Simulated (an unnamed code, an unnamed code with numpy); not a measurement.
# Selenium: gap against V/V0, fitted and tested on a withheld row

System: Selenium, 3 Se in the cell, space group P3_121. Cell as run: a = 4.522, b = 4.522, c = 5.045 Å, angles 90.0, 90.0, 120.0°, 3 atoms. From the study “Selenium: band edges against volume”.

Method: DFT PBE, scalar-relativistic, plane waves, PAW (unnamed code). Settings shared by all rows: cutoff 420 eV, 9×9×6 k-mesh. A parabola through the 3 points from -0.2 to 0.2 GPa with the conduction minimum at H gives a gap of 1.02 eV and a slope of -598 meV/GPa at zero pressure. Semilocal functionals usually give gaps that are too small, and light masses that are too light along with them. Spin–orbit coupling is left out, which can shift and split bands of the heavier elements.

Computed values, one withheld:

| V/V0 | gap (eV) |
| --- | --- |
| 0.85 | 0.5817 |
| 0.9 | 0.7558 |
| 0.94 | ? |
| 0.97 | 0.9563 |
| 1.03 | 1.1016 |
| 1.06 | 1.1704 |

Q: Fit the rows given and predict the gap at V/V0 = 0.94.

**Law.** While the same band edges bound the gap, it moves smoothly with the deformation; a parabola in u = ln(V/0.97) holds the slope and its change. In symbols, E_g = c0 + c1 u + c2 u², with gap in eV.

**Fit.** Least squares on 5 rows gives c0 = 0.957112, c1 = 2.56518 and c2 = -2.03993.

| V/V0 | u | computed | fit | computed − fit |
| --- | --- | --- | --- | --- |
| 0.85 | -0.13206 | 0.5817 | 0.58278 | -0.00108 |
| 0.9 | -0.074901 | 0.7558 | 0.75353 | 0.00227 |
| 0.97 | 0 | 0.9563 | 0.95711 | -0.00081 |
| 1.03 | 0.060018 | 1.1016 | 1.10372 | -0.00212 |
| 1.06 | 0.088728 | 1.1704 | 1.16866 | 0.00174 |

The slope at u = 0 is 2.57 eV per unit of ln V, the volume deformation potential of the gap.

**Prediction.** At V/V0 = 0.94, u = -0.031416, so the law predicts 0.87451 eV. The computed value is 0.8780 eV, 0.00349 above the prediction (0.4 % of it). The row lies between fitted rows, so this is an interpolation. The miss is 2 times the rms residual of the fit, 0.00170.

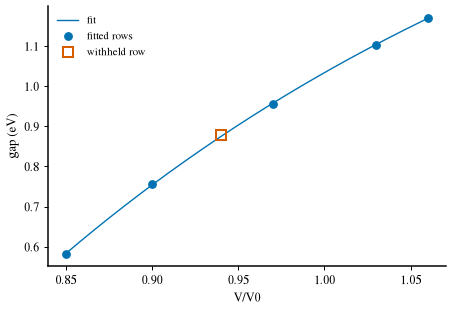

The rows, the fitted law and the withheld row.

Measured cost of this study's runs, whether or not they are used above (unnamed code, PBE, Se, 3 atoms, cutoff 420 eV), all on 4 threads of Arm Neoverse V2, shared host:

| run | k-mesh | dense mesh | runs | wall time |
| --- | --- | --- | --- | --- |
| SCF | 6×6×4 | – | 1 | 1.5 s |
| cell relaxation | 9×9×6 | – | 9 | 6.7 to 26 s each |
| SCF, dense-mesh levels and bands, from a saved state | 9×9×6 | 12×12×8 | 6 | 7.4 to 9.9 s each |
| SCF and states at listed k-points, from a saved state | 9×9×6 | – | 16 | 3 to 12 s each |

[Hosts, paths, dates, database ids (printed as entryN), source tags and the programs' standing remarks are cut or masked in the printed files.]
